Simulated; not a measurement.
# CHAl (singlet): one geometry, many settings at angle C2–Al1–H3 = 156.8°

Aim: run CHAl (singlet) at one geometry under a spread of methods and options, and see what each costs and gives.

Program: an electronic-structure code, Gaussian basis. Level of theory: the settings change from run to run. These are calculated values, not measurements.

13 further runs of the same task are left out: 3 for a known fault of the program, 7 that didn't finish, 3 set aside as unsound or not needed.

## Step 1: What is computed

The geometry derives from a PBE0/def2-TZVP stationary point (not a proven minimum). One angle is set to the value named; bond lengths are kept.

3 atoms, charge 0, spin multiplicity 1.

Atoms are counted from 1 here; the program's logs count them from 0.

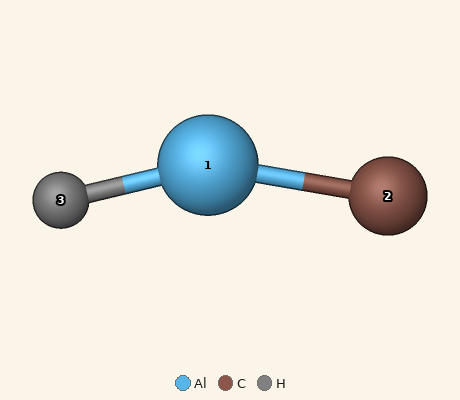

The structure; aluminium blue, carbon brown, hydrogen grey; atoms are numbered from 1 in the order of the file.

## Step 2: BCCD on RHF/cc-pVTZ

in.yaml reads:

```yaml
crystal:
  periodic: [false, false, false]
  atoms:
    - {symbol: Al, position_ang: [-0.235572, 0.000000, 0.108543]}
    - {symbol: C, position_ang: [0.151207, 0.000000, -1.775699]}
    - {symbol: H, position_ang: [0.084365, 0.000000, 1.667156]}
basis:
  gaussian: {orbitals: cc-pVTZ}
magnetization: {spin_polarized: false}
correlation: {method: bccd, electrons: valence}
output: {forces: true}
```

Started as:

```
$ dft run in.yaml --threads 1 --pin off --events-out ev --progress --plain --max-ram 2393MiB
```

The program printed, cut to the lines that bear on the results:

```text
Functional definition: HF
  name "HF"
  cite "Fock, Z. Phys. 61, 126 (1930) doi:10.1007/BF01340294"
  parent pbe
[...]
473 factors; integrals over basis functions are off by at most 1.2e-3 eV
[...]
mean field -7622.74064391 eV, -280.1305517843 hartree, gradient 2.9e-6 eV, S^2 0.000000; 11 other end points of the search recorded, 0 dependent functions left out; unrestricted orbitals would lower it
[...]
determinant -7622.74064391 eV, -280.1305517843 hartree, with singles and doubles -7629.11004319 eV, -280.3646228906 hartree
determinant -7622.69659981 eV, -280.1289331937 hartree, with singles and doubles -7629.09342507 eV, -280.3640121861 hartree
determinant -7619.55656589 eV, -280.0135390754 hartree, with singles and doubles -7626.59341636 eV, -280.2721385605 hartree
determinant -7622.74064391 eV, -280.1305517843 hartree, with singles and doubles -7628.97416694 eV, -280.3596295308 hartree
determinant -7622.69659981 eV, -280.1289331937 hartree, with singles and doubles -7628.95849423 eV, -280.3590535693 hartree
unrestricted determinant -7624.29977912 eV, -280.1878489467 hartree, S^2 1.5448
6 core orbitals not correlated: weight in the atoms' cores, before any rotation towards them, 1.000 or more for the frozen orbitals, at most 0.000 for the correlated occupied ones
reference -7622.74064391 eV, -280.1305517843 hartree; 4, 4 occupied and 68, 68 virtual orbitals, 473 factors
second order -5.34023669 eV of doubles, -0.00000000 eV of singles
cycle   1  -6.20608719 eV  change    2.7e-2 eV  update   1.3e-2
[...]
cycle   5  -6.21071176 eV  change   7.9e-10 eV  update   1.9e-8
[...]
Total energy: -7628.95135567 eV, -280.3587912317 hartree
Atom 0 at    -0.235572     0.000000     0.108543 Å, force     0.111949    -0.000000     0.330165 eV/Å
Atom 1 at     0.151207     0.000000    -1.775699 Å, force    -0.014637     0.000000    -0.276206 eV/Å
Atom 2 at     0.084365     0.000000     1.667156 Å, force    -0.097313     0.000000    -0.053959 eV/Å
Dipole moment:    -0.091528     0.000000     0.623825 e Å
```

Run time: 14 s. Hardware: 1 thread of AMD EPYC 9R14, shared host; peak memory 0.33 GiB.

From the report: correlation -6.2107 eV; largest double amplitude 0.13.

## Step 3: HF/6-31G

Changes to in.yaml since step 2:

```diff
@@ -7,5 +7,5 @@
 basis:
-  gaussian: {orbitals: cc-pVTZ}
+  gaussian: {orbitals: 6-31G}
 magnetization: {spin_polarized: false}
-correlation: {method: bccd, electrons: valence}
-output: {forces: true}
+hamiltonian: {xc: hf}
+output: {forces: true, orbitals: {seedname: orbitals}}
```

The command is unchanged.

The program printed, cut to the lines that bear on the results:

```text
Functional definition: HF
  name "HF"
  cite "Fock, Z. Phys. 61, 126 (1930) doi:10.1007/BF01340294"
  parent pbe
[...]
297 factors; integrals over basis functions are off by at most 1.4e-4 eV
[...]
mean field -7620.88237779 eV, -280.0622617642 hartree, gradient 9.3e-8 eV, S^2 0.000000; 2 other end points of the search recorded, 0 dependent functions left out
[...]
reference -7620.88237779 eV, -280.0622617642 hartree; 10, 10 occupied and 14, 14 virtual orbitals, 297 factors
Total energy: -7620.88237779 eV, -280.0622617642 hartree
Atom 0 at    -0.235572     0.000000     0.108543 Å, force     0.016832     0.000000     0.564848 eV/Å
Atom 1 at     0.151207     0.000000    -1.775699 Å, force     0.055830    -0.000000    -0.564506 eV/Å
Atom 2 at     0.084365     0.000000     1.667156 Å, force    -0.072662    -0.000000    -0.000342 eV/Å
Dipole moment:    -0.061388     0.000000     0.709750 e Å
```

It took 0.24 s on 1 thread of AMD EPYC 9R14, shared host.

## Step 4: CCSDT(Q)/B on RHF/6-31G

Changes to in.yaml since step 3:

```diff
@@ -9,3 +9,4 @@
 magnetization: {spin_polarized: false}
-hamiltonian: {xc: hf}
-output: {forces: true, orbitals: {seedname: orbitals}}
+correlation: {method: ccsdt_q_b, electrons: outside_noble_gas}
+accuracy: high
+output: {forces: true}
```

The command is unchanged.

The program printed, cut to the lines that bear on the results:

```text
Functional definition: HF
  name "HF"
  cite "Fock, Z. Phys. 61, 126 (1930) doi:10.1007/BF01340294"
  parent pbe
[...]
533 factors; integrals over basis functions are off by at most 3.8e-9 eV
[...]
mean field -7620.88246960 eV, -280.0622651381 hartree, gradient 1.5e-8 eV, S^2 0.000000; 9 other end points of the search recorded, 0 dependent functions left out; unrestricted orbitals would lower it
[...]
determinant -7620.88246960 eV, -280.0622651381 hartree, with singles and doubles -7624.71222436 eV, -280.2030060295 hartree
determinant -7620.80580207 eV, -280.0594476585 hartree, with singles and doubles -7624.69905152 eV, -280.2025219366 hartree
determinant -7617.74031894 eV, -279.9467932312 hartree, with singles and doubles -7622.20112426 eV, -280.1107248030 hartree
[...]
unrestricted determinant -7622.24735987 eV, -280.1124239306 hartree, S^2 1.4955
6 core orbitals not correlated: weight in the atoms' cores, before any rotation towards them, 1.000 or more for the frozen orbitals, at most 0.000 for the correlated occupied ones
reference -7620.80580207 eV, -280.0594476585 hartree; 4, 4 occupied and 14, 14 virtual orbitals, 533 factors
second order -3.12622471 eV of doubles, -0.00000000 eV of singles
cycle   1  -3.44277313 eV  change   -3.2e-1 eV  update   1.3e-1
[...]
cycle  68  -4.14443697 eV  change  -1.6e-10 eV  update  1.9e-10
perturbative correction -0.04365728 eV, -0.0016043754 hartree
[...]
Total energy: -7624.99389632 eV, -280.2133572832 hartree
Atom 0 at    -0.235572     0.000000     0.108543 Å, force    -0.473599    -0.000000     0.902656 eV/Å
Atom 1 at     0.151207     0.000000    -1.775699 Å, force     0.325467     0.000000    -1.400081 eV/Å
Atom 2 at     0.084365     0.000000     1.667156 Å, force     0.148132     0.000000     0.497425 eV/Å
Dipole moment:    -0.145274    -0.000000     0.392163 e Å
```

It took 4.7 s on 1 thread of AMD EPYC 9R14, shared host.

From the report: correlation -4.1881 eV; T1 0.051; largest double amplitude 0.26.

## Step 5: CCSD on RHF/6-31G*

Changes to in.yaml since step 4:

```diff
@@ -7,6 +7,4 @@
 basis:
-  gaussian: {orbitals: 6-31G}
+  gaussian: {orbitals: "6-31G*"}
 magnetization: {spin_polarized: false}
-correlation: {method: ccsdt_q_b, electrons: outside_noble_gas}
-accuracy: high
-output: {forces: true}
+correlation: {method: ccsd, electrons: valence}
```

Same command.

The program printed, cut to the lines that bear on the results:

```text
Functional definition: HF
  name "HF"
  cite "Fock, Z. Phys. 61, 126 (1930) doi:10.1007/BF01340294"
  parent pbe
[...]
339 factors; integrals over basis functions are off by at most 9.8e-4 eV
[...]
mean field -7621.61540803 eV, -280.0892001285 hartree, gradient 1.7e-6 eV, S^2 0.000000; 10 other end points of the search recorded, 0 dependent functions left out; unrestricted orbitals would lower it
[...]
determinant -7621.61540803 eV, -280.0892001285 hartree, with singles and doubles -7626.75166437 eV, -280.2779540678 hartree
determinant -7621.54343918 eV, -280.0865553220 hartree, with singles and doubles -7626.71965108 eV, -280.2767776009 hartree
determinant -7618.42359966 eV, -279.9719033347 hartree, with singles and doubles -7624.22415519 eV, -280.1850698186 hartree
determinant -7621.61540803 eV, -280.0892001285 hartree, with singles and doubles -7626.75621199 eV, -280.2781211895 hartree
determinant -7621.54343918 eV, -280.0865553220 hartree, with singles and doubles -7626.72538763 eV, -280.2769884152 hartree
unrestricted determinant -7623.14475437 eV, -280.1454025700 hartree, S^2 1.5414
6 core orbitals not correlated: weight in the atoms' cores, before any rotation towards them, 1.000 or more for the frozen orbitals, at most 0.000 for the correlated occupied ones
reference -7621.61540803 eV, -280.0892001285 hartree; 4, 4 occupied and 26, 26 virtual orbitals, 339 factors
second order -4.21076455 eV of doubles, -0.00000000 eV of singles
cycle   1  -5.14080517 eV  change   -1.2e-6 eV  update   2.1e-6
Total energy: -7626.75621320 eV, -280.2781212339 hartree
```

It took 1.8 s on 1 thread of AMD EPYC 9R14, shared host.

From the report: correlation -5.1408 eV; T1 0.029; largest double amplitude 0.16.

## Step 6: BCCD(T) on UHF/6-31G

Changes to in.yaml since step 5:

```diff
@@ -7,4 +7,6 @@
 basis:
-  gaussian: {orbitals: "6-31G*"}
-magnetization: {spin_polarized: false}
-correlation: {method: ccsd, electrons: valence}
+  gaussian: {orbitals: 6-31G}
+magnetization: {spin_polarized: true, initial_magnetization: 0}
+correlation: {method: bccd_t, electrons: outside_noble_gas}
+scf: {lower_state_search: light}
+output: {forces: true}
```

Same command.

The program printed, cut to the lines that bear on the results:

```text
Functional definition: HF
  name "HF"
  cite "Fock, Z. Phys. 61, 126 (1930) doi:10.1007/BF01340294"
  parent pbe
[...]
297 factors; integrals over basis functions are off by at most 1.4e-4 eV
[...]
mean field -7622.24725046 eV, -280.1124199097 hartree, gradient 1.5e-6 eV, S^2 1.495544; 27 other end points of the search recorded, 0 dependent functions left out
determinant -7622.24725046 eV, -280.1124199097 hartree, with singles and doubles -7625.30540913 eV, -280.2248051678 hartree
determinant -7621.98814257 eV, -280.1028978703 hartree, with singles and doubles -7625.26904894 eV, -280.2234689555 hartree
determinant -7621.82706706 eV, -280.0969784547 hartree, with singles and doubles -7625.28776792 eV, -280.2241568652 hartree
determinant -7621.65267910 eV, -280.0905698150 hartree, with singles and doubles -7624.82537327 eV, -280.2071641755 hartree
[...]
reference -7622.24725046 eV, -280.1124199097 hartree; 4, 4 occupied and 14, 14 virtual orbitals, 297 factors
second order -1.84714547 eV of doubles, -0.00000000 eV of singles
cycle   1  -3.23370630 eV  change   -4.4e-2 eV  update   9.9e-2
[...]
cycle   8  -3.11265515 eV  change    1.8e-8 eV  update   1.6e-8
perturbative correction -0.30717553 eV, -0.0112884924 hartree
WARN: the results are in doubt because among natural orbitals full CI differs from the method by +0.858 eV
[...]
Total energy: -7625.66708114 eV, -280.2380963690 hartree
Atom 0 at    -0.235572     0.000000     0.108543 Å, force    -1.050539    -0.000000    -0.009456 eV/Å
Atom 1 at     0.151207     0.000000    -1.775699 Å, force     0.483362    -0.000000    -0.445644 eV/Å
Atom 2 at     0.084365     0.000000     1.667156 Å, force     0.567176     0.000000     0.455100 eV/Å
Dipole moment:    -0.035560     0.000000     0.434153 e Å
In doubt: among natural orbitals full CI differs from the method by +0.858 eV
```

Run time: 4 s. Hardware: 1 thread of AMD EPYC 9R14, shared host.

From the report: ⟨S²⟩ of the determinant 1.496 (pure singlet: 0.00); correlation -3.4198 eV; largest double amplitude 0.16. The determinant is far from a pure spin state, so its energy mixes those of several spin states (harmless only where they are near-degenerate, as at dissociation). Mind the lines of doubt at the end of the log.

[end of part 1 of 2]
